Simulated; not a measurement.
## Run report: GdAlGe, single-point calculation

- system: GdAlGe (6 atoms in the cell)
- method: DFT PBE, scalar-relativistic, plane waves, PAW, spin-polarised

The structure derives from a Materials Project entry. Figures and captions count atoms from 1; the log counts them from 0 in places.

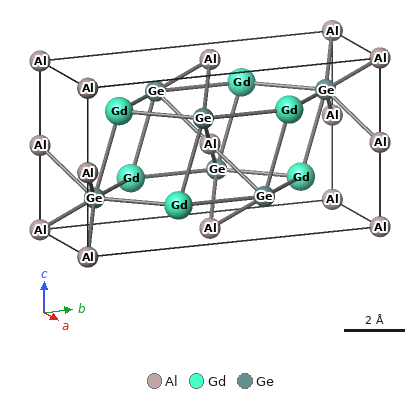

Fig. 1: The structure as given in the input (ball-and-stick view of the cell 2 times as large as that of the calculation, set on its symmetry axes, seen slightly off an axis). An atom can appear more than once, as a periodic image.

## The input
```yaml
crystal:
  lattice:
    - [2.03144212, -5.30454425, 0.0]
    - [2.03144212, 5.30454425, 0.0]
    - [0.0, 0.0, 5.80891258]
  atoms:
    - { symbol: Al, position: [0.0, 0.0, 0.5] }
    - { symbol: Al, position: [0.0, 0.0, 0.0] }
    - { symbol: Gd, position: [0.68931233, 0.31068767, 0.25], spin: 7.0 }
    - { symbol: Gd, position: [0.31068767, 0.68931233, 0.75], spin: 7.0 }
    - { symbol: Ge, position: [0.39558462, 0.60441538, 0.25] }
    - { symbol: Ge, position: [0.60441538, 0.39558462, 0.75] }
basis:
  ecutwfc: 420
kpoints:
  mp_grid: { grid: [6, 6, 4] }
hamiltonian:
  xc: pbe
scf:
  occupations: { method: gaussian, width: 0.1 }
  lower_state_search: "off"
output:
  forces: true
  stress: true
  eigenvalues: true
  populations: true
  hubbard: { sites: [{ species: Gd, l: f }] }
magnetization:
  spin_polarized: true
```

Machine: 8 threads of Arm Neoverse V1, 24 GiB of memory available, shared host.

Command:
```bash
dft run input.yaml --threads 8 --pin off --max-ram 14336MiB --backend cpu --events-out ev --progress --plain --runs-dir out
```

## Log
```
Gd: projections on atomic orbitals take those of the free atom [Kr 4d10] 4f7 5s2 5p6 5d1 6s2, of charge +0.00 (hamiltonian.pseudopotentials.projection_atoms); the dataset's partial waves leave at most 2.5e-4 of an orbital's norm unspanned inside its sphere
Engine: dft, aarch64-unknown-linux-gnu
Pseudopotentials: kind: paw
Pseudopotential: Al, paw, valence charge 3, recommended cutoff 420 eV (normal), Al.paw
Pseudopotential: Gd, paw, valence charge 18, recommended cutoff 420 eV (normal), Gd.paw
Pseudopotential: Ge, paw, valence charge 14, recommended cutoff 420 eV (normal), Ge.paw
Functional definition: PBE
  parameter kappa = 0.804
  parameter beta = 0.06672455060314922
  exchange = pbe_x(kappa = kappa, mu = beta*pi^2/3)
  correlation = pbe_c(beta = beta)
Crystal: 6 atoms, lattice volume = 125.192 Å³
Basis set: ecut = 420 eV, 2477 PW (Γ), exchange–correlation on 80×80×80 points (8 copies of the dense FFT grid, shifted against one another)
Bands: 51, of which v1, the nominal top of the filled ones, is band 35 counted from 1 (34 counted from 0)
Symmetry: 8 space group operations
Space group: Cmcm (ITA 63), of the structure as read, at distance tolerance 5.0e-5 Å
Magnetic group: BNS 63.457 (UNI 555), of the structure as read, at distance tolerance 5.0e-5 Å
k-points: 39 of 144
Non-local potential: Al, projectors of the file, l = 0: 2, l = 1: 2, l = 2: 1
Non-local potential: Gd, projectors of the file, l = 0: 3, l = 1: 2, l = 2: 2, l = 3: 3
Non-local potential: Ge, projectors of the file, l = 0: 2, l = 1: 2, l = 2: 3, l = 3: 1
PAW form: soft (Blöchl's): semilocal exchange-correlation on the pseudo side does not see the compensation charge
PAW one-centre angular grid: Al, 110 points (default); XC on 64 Gauss nodes
PAW one-centre angular grid: Gd, 590 points (default); XC on 64 Gauss nodes
PAW one-centre angular grid: Ge, 590 points (default); XC on 64 Gauss nodes
Initial density: superposition of atomic densities (chi_scale 0.1, normalization cell, long waves kept (reshape's long-wave potential 0.00 eV rms))
Starting moments: Σ|m| = 14 μB on 2 of 6 sites
Initial wavefunctions: pseudopotential atomic-orbital guess
Functional: x = pbe(κ = 0.804, μ = 0.2195149727645171), c = pbe(β = 0.06672455060314922)
SCF iter   1: F=—  HF=-28329.643502 eV  |F-HF|=—  |Δ(HF+E_count)|=         —  Δρ=1.79e-1 (↑1.79e-1 ↓9.92e-2)  dr2=2.61e1  dr2_m=2.03e1  M=12.803 μB ∫|m|=12.882 μB  β_m=0.18  ethr=3.10e-3  ⟨swp⟩=6.6  Hψ=15183  notcnv=0
Mixer restart at iter 1: flushing history
preconditioner: auto → Kerker (q_TF=auto, 2.476 Å⁻¹)  [metal: Δε(μ)=0.008 eV  Ē_g=13.505 eV  σ=0.100 eV  W_gap=0.04  n_scr=32 (ndim 8)  ℏωp=27.0 eV  f_vac=0.000  D(μ)=27.77/eV (n_scr^D=516)]
spin=Collinear: Kerker preconditioning applied to the charge; magnetization (m = ρ↑ − ρ↓) channel mixes plain (no charge-response kernel on spin).
SCF iter   2: F=—  HF=-28330.577120 eV  |F-HF|=—  |Δ(HF+E_count)|=   9.34e-1  Δρ=1.93e-1 (↑1.36e-1 ↓1.93e-1)  dr2=4.20e0  dr2_m=3.07e1  M=14.501 μB ∫|m|=14.929 μB  β_m=0.39  ethr=3.10e-3  ⟨swp⟩=3.7  Hψ=8529  notcnv=0  defer=298
Mixer restart at iter 2: flushing history
SCF iter   3: F=—  HF=-28329.167740 eV  |F-HF|=—  |Δ(HF+E_count)|=    1.41e0  Δρ=1.23e-1 (↑8.64e-2 ↓1.23e-1)  dr2=2.50e0  dr2_m=1.23e1  M=14.225 μB ∫|m|=14.669 μB  β_m=0.84  ethr=3.10e-3  ⟨swp⟩=2.5  Hψ=8344  notcnv=0  defer=322
Mixer restart at iter 3: flushing history
SCF iter   4: F=—  HF=-28326.959275 eV  |F-HF|=—  |Δ(HF+E_count)|=    2.21e0  Δρ=2.34e-2 (↑1.80e-2 ↓2.34e-2)  dr2=1.53e0  dr2_m=3.26e-1  M=13.802 μB ∫|m|=14.159 μB  β_m=0.30  ethr=3.10e-3  ⟨swp⟩=2.5  Hψ=7579  notcnv=0  defer=326
SCF iter   5: F=—  HF=-28330.264187 eV  |F-HF|=—  |Δ(HF+E_count)|=    3.30e0  Δρ=2.86e-2 (↑1.22e-2 ↓2.86e-2)  dr2=7.93e-1  dr2_m=3.77e-1  M=13.993 μB ∫|m|=14.394 μB  β_m=1.00  ethr=2.19e-3  ⟨swp⟩=2.1  Hψ=6099  notcnv=0  defer=312
SCF iter   6: F=—  HF=-28331.208011 eV  |F-HF|=—  |Δ(HF+E_count)|=   9.44e-1  Δρ=7.35e-3 (↑2.75e-3 ↓7.35e-3)  dr2=1.29e-1  dr2_m=1.04e-2  M=13.989 μB ∫|m|=14.335 μB  β_m=1.00  ethr=1.13e-3  ⟨swp⟩=3.1  Hψ=6970  notcnv=0  defer=339
SCF iter   7: F=—  HF=-28332.216625 eV  |F-HF|=—  |Δ(HF+E_count)|=    1.01e0  Δρ=3.82e-3 (↑2.71e-3 ↓3.82e-3)  dr2=9.10e-2  dr2_m=4.93e-4  M=14.011 μB ∫|m|=14.334 μB  β_m=0.30  ethr=1.84e-4  ⟨swp⟩=2.0  Hψ=6502  notcnv=0  defer=356
Mixer restart at iter 7: flushing history
spin-set hold released at iteration 7 (site moments contracting): the magnetisation degrees of freedom join the quasi-Newton model from the next iteration; the mixer history was flushed
SCF iter   8: F=—  HF=-28332.785551 eV  |F-HF|=—  |Δ(HF+E_count)|=   5.69e-1  Δρ=1.55e-3 (↑1.55e-3 ↓1.54e-3)  dr2=2.53e-2  dr2_m=1.00e-4  M=13.989 μB ∫|m|=14.305 μB  β_m=0.65  ethr=1.30e-4  ⟨swp⟩=2.0  Hψ=4943  notcnv=0  defer=356
SCF iter   9: F=—  HF=-28333.406513 eV  |F-HF|=—  |Δ(HF+E_count)|=   6.21e-1  Δρ=6.07e-3 (↑4.17e-3 ↓6.07e-3)  dr2=1.29e-1  dr2_m=1.89e-3  M=14.067 μB ∫|m|=14.372 μB  β_m=0.49  ethr=3.62e-5  ⟨swp⟩=2.7  Hψ=8334  notcnv=0  defer=360
SCF iter  10: F=—  HF=-28333.352988 eV  |F-HF|=—  |Δ(HF+E_count)|=   5.35e-2  Δρ=9.48e-4 (↑6.05e-4 ↓9.48e-4)  dr2=3.60e-3  dr2_m=1.40e-4  M=14.017 μB ∫|m|=14.323 μB  β_m=0.74  ethr=3.62e-5  ⟨swp⟩=2.6  Hψ=7783  notcnv=0  defer=370
SCF iter  11: F=—  HF=-28333.352240 eV  |F-HF|=—  |Δ(HF+E_count)|=   7.47e-4  Δρ=3.18e-4 (↑2.12e-4 ↓3.18e-4)  dr2=1.86e-4  dr2_m=4.72e-5  M=14.008 μB ∫|m|=14.314 μB  β_m=0.84  ethr=5.14e-6  ⟨swp⟩=1.9  Hψ=5603  notcnv=0  defer=370
SCF iter  12: F=—  HF=-28333.352315 eV  |F-HF|=—  |Δ(HF+E_count)|=   7.46e-5  Δρ=2.04e-4 (↑6.62e-5 ↓2.04e-4)  dr2=6.17e-5  dr2_m=1.08e-5  M=14.005 μB ∫|m|=14.312 μB  β_m=0.92  ethr=2.66e-7  ⟨swp⟩=2.1  Hψ=6286  notcnv=0  defer=370
SCF iter  13: F=—  HF=-28333.352336 eV  |F-HF|=—  |Δ(HF+E_count)|=   2.07e-5  Δρ=2.47e-5 (↑2.33e-5 ↓2.47e-5)  dr2=3.85e-6  dr2_m=5.31e-9  M=14.005 μB ∫|m|=14.311 μB  β_m=0.96  ethr=8.82e-8  ⟨swp⟩=2.0  Hψ=6345  notcnv=0  defer=370
SCF iter  14: F=—  HF=-28333.352335 eV  |F-HF|=—  |Δ(HF+E_count)|=   4.23e-7  Δρ=2.76e-5 (↑7.42e-6 ↓2.76e-5)  dr2=1.18e-6  dr2_m=1.73e-7  M=14.005 μB ∫|m|=14.312 μB  β_m=0.98  ethr=5.50e-9  ⟨swp⟩=2.0  Hψ=6338  notcnv=0  defer=370
SCF iter  15: F=—  HF=-28333.352335 eV  |F-HF|=—  |Δ(HF+E_count)|=   2.08e-7  Δρ=9.85e-6 (↑4.37e-6 ↓9.85e-6)  dr2=2.36e-7  dr2_m=1.53e-8  M=14.005 μB ∫|m|=14.312 μB  β_m=0.86  ethr=1.69e-9  ⟨swp⟩=2.6  Hψ=6734  notcnv=0  defer=370
SCF iter  16: F=-28333.352335 eV  HF=-28333.352335 eV  |F-HF|=1.81e-8  |Δ(HF+E_count)|=   1.36e-7  Δρ=4.81e-6 (↑9.67e-7 ↓4.81e-6)  dr2=3.47e-8  dr2_m=5.94e-9  M=14.005 μB ∫|m|=14.311 μB  ethr=1.43e-10  ⟨swp⟩=12.3  Hψ=18263  notcnv=0
SCF 1 converged in 16 iterations: F = -28333.352335 eV  dr2 = 3.47e-8
  greatest PAW one-centre occupation: 0.999 electrons in one spin orbital (limit 2), on the Gd atom at site 3 (counted from 0), in its partial waves of l = 0
```

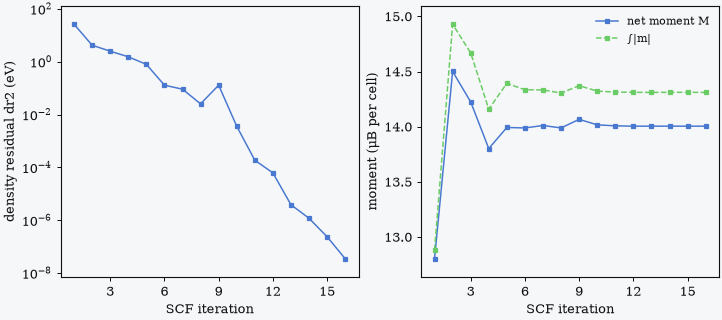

Fig. 2: Convergence of the self-consistent field: density residual dr2 and magnetic moment against the SCF iteration. The residual comes down, with one marked jump up, by a factor of about 5, at step 9. The net moment goes from 12.8 to 14.0 μB per cell.

```
SCF converged after 16 iterations
Magnetization: 14.0053 μB (42.0027 up, 27.9973 down)
Absolute magnetization: 14.3099 μB (∫|ρ↑−ρ↓|, with the PAW one-centre terms)
Spin contamination: 0.0816 ħ² per cell (⟨S²⟩ above its minimum at these occupations)
Per-site moments (μB) at R_I (Å): [(-0.02744265159753789, 1.1268755740156238), (-0.027442651597538663, 1.1268755740156238), (6.954828338061669, 1.2316894178671776), (6.95482833806167, 1.2316894178671776), (-0.027379049226308384, 1.1268755740156238), (-0.02737904922630784, 1.1268755740156238)]
Free energy (F): -28333.352335 eV
Harris-Foulkes:  -28333.352335 eV  (|F-HF|=1.81e-8)
Internal energy: -28333.339019 eV  (E = F + TS)
E sigma→0 (E₀):  -28333.345677 eV
Entropy (-TS):   -0.013316 eV (-2.219 meV/atom)
Fermi energy:    11.852393 eV
--- Per-component energies (eV) ---
  E_band       = -217.838482
  E_kinetic    = 1077.995581
  E_local      = -9160.358792  (includes V_loc(G=0)·N_el)
  E_nonlocal   = 1434.206799
  E_hartree    = 3983.407903
  E_xc         = -700.162117
  E_vxc        = -697.175125  (∫ρ·V_xc dr)
  E_paw        = -17872.289134  (= ΣΔE_a)
  E_vpaw       = -839.312128  (= ΣTr[D̂ρ^β])
  E_aug_tail   = 0.000601  (compensation charges beyond the density's cutoff)
  E_ewald      = -7096.139860
  E_smearing   = -0.013316  (= −TS)
  E_closure    = -0.000000  (closes the sum)
  Σ components = -28333.352335   (vs F -28333.352335, Δ=0.00e0)
--- Forces (eV/Å), atoms counted from 1 ---
  atom   1  Al     0.00000000     0.00000000     0.00000000
  atom   2  Al     0.00000000     0.00000000     0.00000000
  atom   3  Gd     0.00000000     0.01479018    -0.00000000
  atom   4  Gd     0.00000000    -0.01479018     0.00000000
  atom   5  Ge     0.00000000     0.03303714     0.00000000
  atom   6  Ge     0.00000000    -0.03303714    -0.00000000
  max |Σ_I F_I| component: 6.31e-30 eV/Å
--- Stress (GPa, compression-positive) ---
        0.979349       0.000000       0.000000
        0.000000      -0.361036      -0.000000
        0.000000      -0.000000       0.367594
  P = ⅓ Tr σ = 0.3286 GPa (3.286 kbar)
--- Band table (eV; the first three rows and the last of 78) ---
  k-point 0 ↑: bands = ["-33.0002", "-32.9760", "-12.2090", "-12.1977", "-12.1924", "-12.1908", "-12.1906", "-12.1877", "-12.1603", "-12.1568", "-12.1500", "-12.1444", "-10.6032", "-10.4995", "-10.4896", "-10.3878", "-10.3187", "-10.2818", "1.1324", "3.2047", "6.9304", "7.3814", "7.4511", "7.4679", "7.4701", "7.4776", "7.4846", "7.4895", "7.4979", "7.4983", "7.5024", "7.5123", "7.5213", "7.5341", "7.6031", "8.4388", "9.3155", "9.6020", "10.0482", "10.1823", "10.1888", "11.2224", "12.5927", "12.8871", "14.1347", "14.2667", "14.5861", "14.8673", "15.5540", "15.7961", "16.0702"]
  k-point 1 ↑: bands = ["-32.9966", "-32.9795", "-12.2097", "-12.2016", "-12.1942", "-12.1926", "-12.1884", "-12.1868", "-12.1589", "-12.1546", "-12.1529", "-12.1440", "-10.5894", "-10.5199", "-10.4642", "-10.3720", "-10.3404", "-10.2970", "1.3982", "2.8540", "6.9932", "7.3517", "7.4569", "7.4585", "7.4720", "7.4785", "7.4814", "7.4919", "7.5057", "7.5068", "7.5110", "7.5152", "7.5207", "7.5411", "7.7143", "8.7197", "9.0553", "9.4299", "9.7718", "10.3679", "10.6401", "11.1014", "12.5194", "13.2562", "13.3058", "13.9786", "14.2926", "15.0691", "15.5221", "15.7279", "16.3683"]
  k-point 2 ↑: bands = ["-32.9881", "-32.9881", "-12.2080", "-12.2080", "-12.1945", "-12.1945", "-12.1867", "-12.1867", "-12.1564", "-12.1564", "-12.1483", "-12.1483", "-10.5584", "-10.5584", "-10.3998", "-10.3998", "-10.3343", "-10.3343", "2.0834", "2.0834", "7.2398", "7.2398", "7.4521", "7.4521", "7.4688", "7.4688", "7.5028", "7.5028", "7.5092", "7.5092", "7.5116", "7.5116", "7.5353", "7.5353", "8.1259", "8.1259", "9.4296", "9.4296", "9.8628", "9.8628", "10.9432", "10.9432", "13.0172", "13.0172", "13.3508", "13.3508", "14.3883", "14.3883", "15.9712", "15.9712", "16.4370"]
  k-point 38 ↓: bands = ["-29.9230", "-29.9230", "-12.2072", "-12.2072", "-12.1952", "-12.1952", "-12.1913", "-12.1913", "-12.1637", "-12.1637", "-12.1556", "-12.1556", "-8.4240", "-8.4240", "-8.1530", "-8.1530", "-8.1002", "-8.1002", "2.6275", "2.6275", "6.5234", "6.5234", "10.1710", "10.1710", "10.4764", "10.4764", "11.5572", "11.5572", "12.2149", "12.2149", "12.6185", "12.6185", "12.6288", "12.6288", "12.6963", "12.6963", "12.7273", "12.7273", "12.8193", "12.8193", "12.8967", "12.8967", "13.5565", "13.5565", "13.7789", "13.7789", "14.1992", "14.1992", "15.3936", "15.3936", "16.0080"]
--- Löwdin populations: 6 sites ---
  site symbol       q [e]    m [muB]
     0     Al      2.9415    -0.0515
     1     Al      2.9415    -0.0515
     2     Gd     17.7182     7.1029
     3     Gd     17.7182     7.1029
     4     Ge     14.2676    -0.0461
     5     Ge     14.2676    -0.0461
  spilling = 0.002075 (of n_electrons = 70.000000)
--- Occupation matrices: 2 shells (Löwdin-built; ε = 2.00e-2, provisional) ---
  Gd2 f_4F: site group C2v (mm2)
  Gd2 f_4F up     Tr n = 6.9916  λ = 0.999 0.999 0.999 0.999 0.999 0.999 0.999  [7× z3 0.14 A1(0.29)]
  Gd2 f_4F dn     Tr n = 0.1311  λ = 0.009 0.013 0.015 0.019 0.019 0.025 0.031  [7× z3 0.14 A1(0.29)]
  Gd3 f_4F: site group C2v (mm2)
  Gd3 f_4F up     Tr n = 6.9916  λ = 0.999 0.999 0.999 0.999 0.999 0.999 0.999  [7× z3 0.14 A1(0.29)]
  Gd3 f_4F dn     Tr n = 0.1311  λ = 0.009 0.013 0.015 0.019 0.019 0.025 0.031  [7× z3 0.14 A1(0.29)]
  Tr n, λ and their labels are of the run-group-symmetrised matrices; stabiliser: 8 of 16 elements of G0×{1,Θ} (closed), max defect 3.6e-15 at τ = 4.2e-3
```

## File populations.tsv
```
# site	symbol	l	j	q_up	q_dn
# orbitals = lowdin
# n_electrons = 70.000000
# spilling = 0.002075
# projection_atom_Gd: [Kr 4d10] 4f7 5s2 5p6 5d1 6s2
0	Al	0_3S	-	0.430903	0.453013
0	Al	1_3P	-	1.014107	1.043501
1	Al	0_3S	-	0.430903	0.453013
1	Al	1_3P	-	1.014107	1.043501
2	Gd	0_5S	-	0.975976	0.979134
2	Gd	0_6S	-	0.198910	0.183080
2	Gd	1_5P	-	2.987073	2.979335
2	Gd	2_5D	-	1.257005	1.035035
2	Gd	3_4F	-	6.991598	0.131055
3	Gd	0_5S	-	0.975976	0.979134
3	Gd	0_6S	-	0.198910	0.183080
3	Gd	1_5P	-	2.987073	2.979335
3	Gd	2_5D	-	1.257005	1.035035
3	Gd	3_4F	-	6.991598	0.131055
4	Ge	0_4S	-	0.651438	0.663475
4	Ge	1_4P	-	1.461640	1.495852
4	Ge	2_3D	-	4.997674	4.997554
5	Ge	0_4S	-	0.651438	0.663475
5	Ge	1_4P	-	1.461640	1.495852
5	Ge	2_3D	-	4.997674	4.997554
```

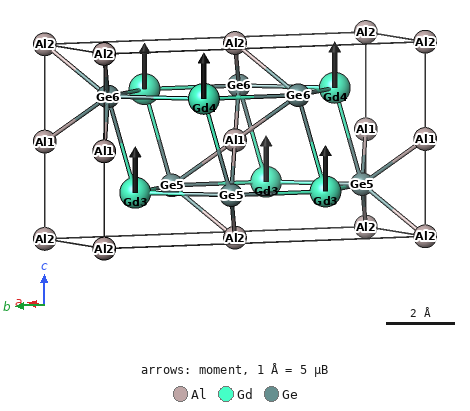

Fig. 3: Magnetic moments of the sites as black arrows (ball-and-stick view of the cell 2 times as large as that of the calculation, set on its symmetry axes, seen at an oblique angle; atoms are numbered from 1 in the order of the input); small moments hardly show. The run is collinear, so the axis drawn is arbitrary. Site moments: Gd3, Gd4 (6.95 μB). They are counted near the atoms and needn't add up to the moment of the cell.

## Key numbers

```json
{"quantity": "outcome", "value": "converged"}
{"quantity": "space group (tolerance 0.01 Å)", "value": "Cmcm (63)"}
{"quantity": "electrons treated", "value": "70"}
{"quantity": "free energy", "value": "−28333.3523 eV"}
{"quantity": "Fermi energy", "value": "11.852 eV"}
{"quantity": "gap on the k-point mesh", "value": "none (metallic)"}
{"quantity": "net moment of the cell", "value": "14.01 μB"}
{"quantity": "integrated absolute moment", "value": "14.31 μB"}
{"quantity": "pressure", "value": "0.33 GPa"}
{"quantity": "largest force (length of the vector)", "value": "0.033 eV/Å"}
{"quantity": "wall time", "value": "9.6 s (CPU time 66 s)"}
{"quantity": "peak memory", "value": "0.86 GiB"}
```

## Notes

The electronic state found may not be the lowest one.
